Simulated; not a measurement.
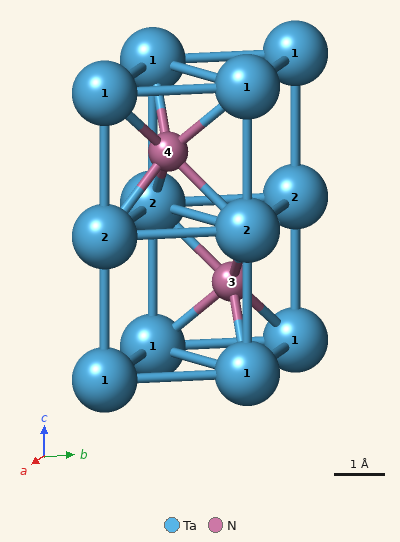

*The input geometry (ball-and-stick view of the cell of the calculation, seen slightly off an axis; atoms are numbered from 1 in the order of the input). An atom can appear more than once, as a periodic image.*

Near neighbours in the periodic cell (some may lie outside the picture): Ta has 6 N at 2.25 Å and 8 Ta at 2.93 to 2.98 Å; N has 6 Ta at 2.25 Å.

TaN: geometry relaxation (part 1 of 2)

System: TaN (P6₃/mmc, 4 atoms in the cell).
Method: DFT BLYP, scalar-relativistic, plane waves, PAW, spin-polarised.

The structure derives from an entry of the Crystallography Open Database. It belongs to a series of runs on one base structure; here: volume 11.079 Å³/atom. Figures and captions count atoms from 1; the log counts them from 0 in places.

Input
```yaml
crystal:
  lattice:
    - [2.9291242644, 0.0, 0.0]
    - [-1.4645621322, 2.5366960238, 0.0]
    - [0.0, 0.0, 5.9643261612]
  atoms:
    - { symbol: Ta, position: [0.0, 0.0, 0.0], spin: 0.05 }
    - { symbol: Ta, position: [0.0, 0.0, 0.5], spin: 0.05 }
    - { symbol: "N", position: [0.3333333333, 0.6666666667, 0.25] }
    - { symbol: "N", position: [0.6666666667, 0.3333333333, 0.75] }
basis:
  ecutwfc: 420
  ecutrho_ratio: 4
kpoints:
  mp_grid: { grid: [8, 8, 6] }
hamiltonian:
  xc: blyp
scf:
  occupations: { method: gaussian, width: 0.05 }
output:
  forces: true
  stress: true
  eigenvalues: true
  populations: true
magnetization:
  spin_polarized: true
relax:
  f_tol: 0.04
  max_steps: 40
  cell: { stress_tol: 0.4, fix: [volume] }
```

Launch command:
```bash
dft run input.yaml --threads 4 --pin off --max-ram 8192MiB --backend cpu --events-out ev --progress --plain --runs-dir out
```

The program's output
```
Engine: dft, aarch64-unknown-linux-gnu
Pseudopotentials: kind: paw
Pseudopotential: Ta, paw, valence charge 13, recommended cutoff 420 eV (normal), Ta.paw
Pseudopotential: N, paw, valence charge 5, recommended cutoff 420 eV (normal), N.paw
Functional definition: BLYP
  parameter beta = 0.0042
  parameter a = 0.04918
  parameter b = 0.132
  parameter c = 0.2533
  parameter d = 0.349
  exchange = b88_x(beta = beta)
  correlation = lyp_c(a = a, b = b, c = c, d = d)
Crystal: 4 atoms, lattice volume = 44.317 Å³
Basis set: ecut = 420 eV, 859 PW (Γ), exchange–correlation on 40×40×80 points (8 copies of the dense FFT grid, shifted against one another)
Bands: 23, of which v1, the nominal top of the filled ones, is band 18 counted from 1 (17 counted from 0)
Symmetry: 24 space group operations
Space group: P63/mmc (ITA 194), of the structure as read, at distance tolerance 3.5e-5 Å
Magnetic group: BNS 194.263 (UNI 1493), of the structure as read, at distance tolerance 3.5e-5 Å
k-points: 40 of 384
Non-local potential: Ta, projectors of the file, l = 0: 3, l = 1: 2, l = 2: 2, l = 3: 1
Non-local potential: N, projectors of the file, l = 0: 2, l = 1: 2, l = 2: 1
PAW form: soft (Blöchl's): semilocal exchange-correlation on the pseudo side does not see the compensation charge
PAW frozen core: Ta, regenerated for the run's functional, and the local potential with it (the file was generated under x = pbe(κ = 0.804, μ = 0.2195149727645171), c = pbe(β = 0.06672455060314922))
PAW frozen core: N, regenerated for the run's functional, and the local potential with it (the file was generated under x = pbe(κ = 0.804, μ = 0.2195149727645171), c = pbe(β = 0.06672455060314922))
PAW one-centre angular grid: Ta, 590 points (default); XC on 64 Gauss nodes
PAW one-centre angular grid: N, 110 points (default); XC on 64 Gauss nodes
Initial density: superposition of atomic densities (chi_scale 0.1, normalization cell, long waves kept (reshape's long-wave potential 0.00 eV rms))
Starting moments: Σ|m| = 0.1 μB on 2 of 4 sites
Initial wavefunctions: pseudopotential atomic-orbital guess
Functional: x = b88, c = lyp
SCF iter   1: F=—  HF=-20686.721246 eV  |F-HF|=—  |Δ(HF+E_count)|=         —  Δρ=2.85e-2 (↑2.85e-2 ↓2.84e-2)  dr2=1.45e0  dr2_m=5.25e-4  M=0.017 μB ∫|m|=0.027 μB  β_m=0.30  ethr=3.10e-3  ⟨swp⟩=5.9  Hψ=8190  notcnv=0
Mixer restart at iter 1: flushing history
preconditioner: auto → Kerker (q_TF=auto, 2.635 Å⁻¹)  [metal: Δε(μ)=0.062 eV  Ē_g=10.014 eV  σ=0.050 eV  W_gap=0.50  n_scr=10 (ndim 8)  ℏωp=24.9 eV  f_vac=0.000  D(μ)=0.93/eV (n_scr^D=2)]
spin=Collinear: Kerker preconditioning applied to the charge; magnetization (m = ρ↑ − ρ↓) channel mixes plain (no charge-response kernel on spin).
SCF iter   2: F=—  HF=-20686.411070 eV  |F-HF|=—  |Δ(HF+E_count)|=   3.10e-1  Δρ=1.70e-2 (↑1.70e-2 ↓1.69e-2)  dr2=3.98e-1  dr2_m=2.41e-4  M=0.020 μB ∫|m|=0.026 μB  β_m=0.47  ethr=3.10e-3  ⟨swp⟩=2.0  Hψ=2702  notcnv=0  defer=46
preconditioner: auto → none  [insulator: Δε(μ)=0.062 eV  Ē_g=9.815 eV  σ=0.050 eV  W_gap=0.61  n_scr=10 (ndim 8)  ℏωp=24.9 eV  f_vac=0.000  D(μ)=1.26/eV (n_scr^D=4)  ε∞_Penn≈7.5]
SCF iter   3: F=—  HF=-20686.464612 eV  |F-HF|=—  |Δ(HF+E_count)|=   5.35e-2  Δρ=6.07e-3 (↑6.07e-3 ↓5.98e-3)  dr2=4.14e-2  dr2_m=4.48e-5  M=0.015 μB ∫|m|=0.018 μB  β_m=0.56  ethr=1.11e-3  ⟨swp⟩=2.8  Hψ=2830  notcnv=0  defer=72
SCF iter   4: F=—  HF=-20686.496754 eV  |F-HF|=—  |Δ(HF+E_count)|=         —  Δρ=1.10e-3 (↑9.88e-4 ↓1.10e-3)  dr2=1.09e-3  dr2_m=1.80e-5  M=0.003 μB ∫|m|=0.005 μB  β_m=0.56  ethr=1.15e-4  ⟨swp⟩=2.0  Hψ=2862  notcnv=0  defer=72
Mixer restart at iter 4: flushing history
SCF iter   5: F=—  HF=-20686.497889 eV  |F-HF|=—  |Δ(HF+E_count)|=   1.13e-3  Δρ=6.88e-4 (↑6.88e-4 ↓5.95e-4)  dr2=7.92e-4  dr2_m=6.08e-6  M=0.002 μB ∫|m|=0.003 μB  β_m=0.48  ethr=3.02e-6  ⟨swp⟩=2.0  Hψ=2693  notcnv=0  defer=72
SCF iter   6: F=—  HF=-20686.497704 eV  |F-HF|=—  |Δ(HF+E_count)|=   1.85e-4  Δρ=3.51e-4 (↑2.90e-4 ↓3.51e-4)  dr2=8.71e-5  dr2_m=3.78e-6  M=0.002 μB ∫|m|=0.003 μB  β_m=0.54  ethr=2.20e-6  ⟨swp⟩=2.0  Hψ=2643  notcnv=0  defer=72
SCF iter   7: F=—  HF=-20686.497791 eV  |F-HF|=—  |Δ(HF+E_count)|=   8.72e-5  Δρ=9.77e-5 (↑7.16e-5 ↓9.77e-5)  dr2=5.30e-6  dr2_m=6.34e-7  M=0.001 μB ∫|m|=0.001 μB  β_m=0.64  ethr=2.42e-7  ⟨swp⟩=2.0  Hψ=2597  notcnv=0  defer=72
SCF iter   8: F=—  HF=-20686.497800 eV  |F-HF|=—  |Δ(HF+E_count)|=   8.90e-6  Δρ=1.86e-5 (↑1.48e-5 ↓1.86e-5)  dr2=6.76e-8  dr2_m=7.32e-8  M=0.000 μB ∫|m|=0.000 μB  β_m=0.76  ethr=1.47e-8  ⟨swp⟩=2.0  Hψ=2640  notcnv=0  defer=72
SCF iter   9: F=—  HF=-20686.497800 eV  |F-HF|=—  |Δ(HF+E_count)|=   1.91e-7  Δρ=4.05e-6 (↑3.98e-6 ↓4.05e-6)  dr2=1.31e-9  dr2_m=6.19e-9  M=0.000 μB ∫|m|=0.000 μB  β_m=0.80  ethr=1.88e-10  ⟨swp⟩=2.0  Hψ=3120  notcnv=0  defer=72
SCF iter  10: F=—  HF=-20686.497800 eV  |F-HF|=—  |Δ(HF+E_count)|=   3.71e-9  Δρ=8.96e-7 (↑7.80e-7 ↓8.96e-7)  dr2=7.45e-11  dr2_m=2.33e-10  M=0.000 μB ∫|m|=0.000 μB  β_m=0.90  ethr=3.64e-12  ⟨swp⟩=2.6  Hψ=3388  notcnv=0  defer=72
SCF iter  11: F=-20686.497800 eV  HF=-20686.497800 eV  |F-HF|=1.46e-11  |Δ(HF+E_count)|=  2.33e-10  Δρ=6.75e-8 (↑6.75e-8 ↓4.63e-8)  dr2=9.64e-13  dr2_m=1.02e-12  M=0.000 μB ∫|m|=0.000 μB  ethr=1.00e-12  ⟨swp⟩=5.5  Hψ=5988  notcnv=0
WARN: the starting moments were not kept: the SCF closed with an absolute magnetisation of 1.1e-6 μB, where they sum to 0.1 μB in size (2 sites). That is at most 0.1 of that sum. Measured as dr2_m measures the in/out step, that magnetisation stands 2.3e-13 eV from none, at or under the dr2_threshold of 1.0e-7 eV: it is no larger than a step whose dr2_m would equal this threshold. The system may hold no moment; this SCF shows only that its start led to no more than that. To try another start: raise the starting moments (crystal.atoms[].spin, magnetization.per_species, magnetization.initial_magnetization, or on a non-collinear deck that types none of these the spinor_matrix: blocks that start its atoms; where the total moment is fixed, keep their sum and leave initial_magnetization as it is; typed ones take the place of any that the run laid by itself, positive ones on a crystal's lanthanoids without a Hubbard term where scf.initial_density.shell_occupations: [] is typed) or, if the notice of its spin-set hold's release reads "site moments contracting" or "site moments show no strong build", lengthen the hold (scf.mixing.spin_hold: { on: { confirm: 4 } }). Each may lead to a state that holds a moment. A second SCF, from the converged charge density, with the starting moments and any scf.initial_density.shell_occupations laid on it anew, would have followed, and was not run: the deck does not ask for one (magnetization.retry_lost_moments is false, the default). To let it run, set magnetization.retry_lost_moments: true and run the deck again, where that key's refused combinations let it; where memory then withholds it, that run's warning says so.
SCF 1 converged in 11 iterations: F = -20686.497800 eV  dr2 = 9.64e-13
  greatest PAW one-centre occupation: 1.000 electrons in one spin orbital (limit 2), on the Ta atom at site 1 (counted from 0), in its partial waves of l = 0
relax step   1: F+E_penalty+E_count = -20686.49780012 eV  Δ(F+E_penalty+E_count) = +0.000e0 eV  max|allowed force component| = 1.573e-16 eV/Å  Δτ_max = 0.0000 Å  P = +5.392 GPa  Ω = 44.317 Å³  fix = [volume]  reactions: volume +5.392 GPa  (11 SCF iters, dr2 threshold 1.00e-7 eV, accepted)
Basis set: ecut = 420 eV, 835 PW (Γ), exchange–correlation on 40×40×80 points (8 copies of the dense FFT grid, shifted against one another)
Initial density: handed on by an earlier stage of this run
Starting moments: Σ|m| = 0.1 μB on 2 of 4 sites; this step starts from the density that it was given
Initial wavefunctions: those handed on with the density
iter 1 solved again at ethr=3.13e-5 eV; its pass at ethr=3.10e-3 eV (dr2=1.13e-2 eV) is discarded
SCF iter   1: F=—  HF=-20686.476594 eV  |F-HF|=—  |Δ(HF+E_count)|=         —  Δρ=2.45e-3 (↑2.40e-3 ↓2.45e-3)  dr2=1.18e-2  dr2_m=5.31e-7  M=-0.000 μB ∫|m|=0.001 μB  β_m=0.65  ethr=3.13e-5  ⟨swp⟩=1.6  Hψ=11830  notcnv=0
preconditioner: auto → none  [metal: Δε(μ)=0.040 eV  Ē_g=9.587 eV  σ=0.050 eV  W_gap=0.39  n_scr=4 (ndim 8)  ℏωp=24.9 eV  f_vac=0.000  D(μ)=1.48/eV (n_scr^D=10)]
SCF iter   2: F=—  HF=-20686.475090 eV  |F-HF|=—  |Δ(HF+E_count)|=   1.50e-3  Δρ=9.93e-4 (↑9.89e-4 ↓9.93e-4)  dr2=1.68e-3  dr2_m=1.12e-7  M=-0.000 μB ∫|m|=0.000 μB  β_m=0.46  ethr=3.13e-5  ⟨swp⟩=2.1  Hψ=2980  notcnv=0
SCF iter   3: F=—  HF=-20686.475616 eV  |F-HF|=—  |Δ(HF+E_count)|=   5.26e-4  Δρ=3.86e-4 (↑3.78e-4 ↓3.86e-4)  dr2=1.78e-4  dr2_m=5.49e-8  M=-0.000 μB ∫|m|=0.000 μB  β_m=0.42  ethr=4.66e-6  ⟨swp⟩=2.0  Hψ=2628  notcnv=0
SCF iter   4: F=—  HF=-20686.475647 eV  |F-HF|=—  |Δ(HF+E_count)|=   3.06e-5  Δρ=1.80e-4 (↑1.75e-4 ↓1.80e-4)  dr2=2.74e-5  dr2_m=2.27e-8  M=-0.000 μB ∫|m|=0.000 μB  β_m=0.66  ethr=4.96e-7  ⟨swp⟩=2.1  Hψ=2311  notcnv=0
SCF iter   5: F=—  HF=-20686.475685 eV  |F-HF|=—  |Δ(HF+E_count)|=   3.79e-5  Δρ=4.10e-5 (↑3.91e-5 ↓4.10e-5)  dr2=1.22e-6  dr2_m=2.14e-9  M=-0.000 μB ∫|m|=0.000 μB  β_m=0.75  ethr=7.61e-8  ⟨swp⟩=2.1  Hψ=2613  notcnv=0
SCF iter   6: F=—  HF=-20686.475688 eV  |F-HF|=—  |Δ(HF+E_count)|=   3.03e-6  Δρ=5.42e-6 (↑5.04e-6 ↓5.42e-6)  dr2=1.88e-8  dr2_m=1.14e-10  M=-0.000 μB ∫|m|=0.000 μB  β_m=0.74  ethr=3.39e-9  ⟨swp⟩=2.0  Hψ=3014  notcnv=0
SCF iter   7: F=-20686.475688 eV  HF=-20686.475688 eV  |F-HF|=1.03e-9  |Δ(HF+E_count)|=   4.74e-8  Δρ=8.73e-7 (↑8.73e-7 ↓8.71e-7)  dr2=1.34e-9  dr2_m=7.61e-12  M=-0.000 μB ∫|m|=0.000 μB  ethr=5.23e-11  ⟨swp⟩=1.8  Hψ=5459  notcnv=0
the starting moments were not kept: the SCF closed with an absolute magnetisation of 4.4e-6 μB, where they sum to 0.1 μB in size (2 sites). That is at most 0.1 of that sum. Measured as dr2_m measures the in/out step, that magnetisation stands 1.8e-12 eV from none, at or under the dr2_threshold of 4.0e-7 eV: it is no larger than a step whose dr2_m would equal this threshold.
SCF 2 converged in 7 iterations: F = -20686.475688 eV  dr2 = 1.34e-9
relax step   2: F+E_penalty+E_count = -20686.47568784 eV  Δ(F+E_penalty+E_count) = +2.211e-2 eV  max|allowed force component| = 3.007e-16 eV/Å  Δτ_max = 0.0000 Å  P = +6.408 GPa  Ω = 44.317 Å³  energy of the carried Pulay correction = +5.861e-5 eV  fix = [volume]  (7 SCF iters, dr2 threshold 4.00e-7 eV, rejected (line search))
iter 1 solved again at ethr=1.75e-5 eV; its pass at ethr=3.10e-3 eV (dr2=6.31e-3 eV) is discarded
```

Time and hardware: the BLYP fixed-volume relaxation behind this (4 atoms in its input) took 6.3 s of wall time on 4 threads of Arm Neoverse V1, with a peak memory of 0.39 GiB. The host was shared, so the time is rough. The program was a development build.
